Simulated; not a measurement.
# Thermal expansion of diamond

Diamond (C, space group Fd3̄m, No. 227), with a = 3.557 Å. Computed with PBE+D3(BJ) phonons in the quasi-harmonic approximation.

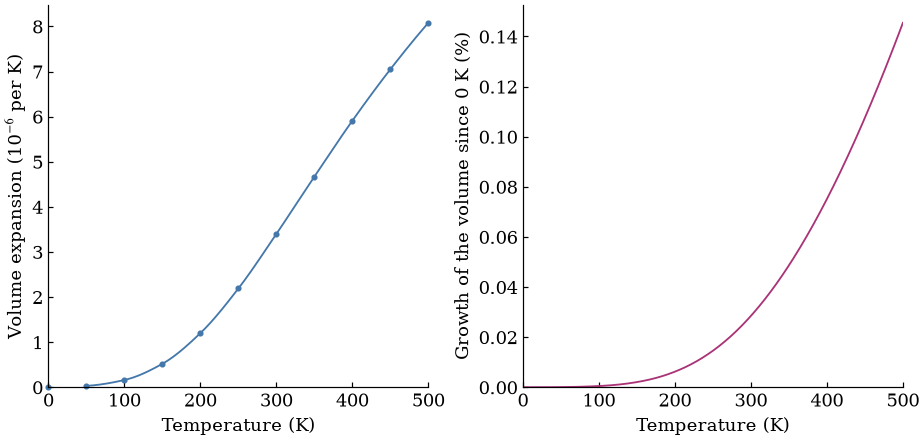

At 300 K the volume grows by 3.4 × 10⁻⁶ per kelvin, which is 1.1 × 10⁻⁶ for a length. From 0 to 500 K the volume grows by 0.15 % in all. The quasi-harmonic approximation behind this lets the phonons depend on the volume and on nothing else, which fails near melting.

Measured cost of this study's runs, whether or not they are used above (unnamed code, PBE+D3(BJ), C, 2 atoms, k-mesh 12×12×12), all on 4 threads of Arm Neoverse N1, shared host:

| run | cutoff | q-mesh | wall time |
| --- | --- | --- | --- |
| cell relaxation | 420 eV | – | 3.2 s |
| DFPT phonons and thermal expansion | 487.2 eV | 6×6×6 | 10 min |
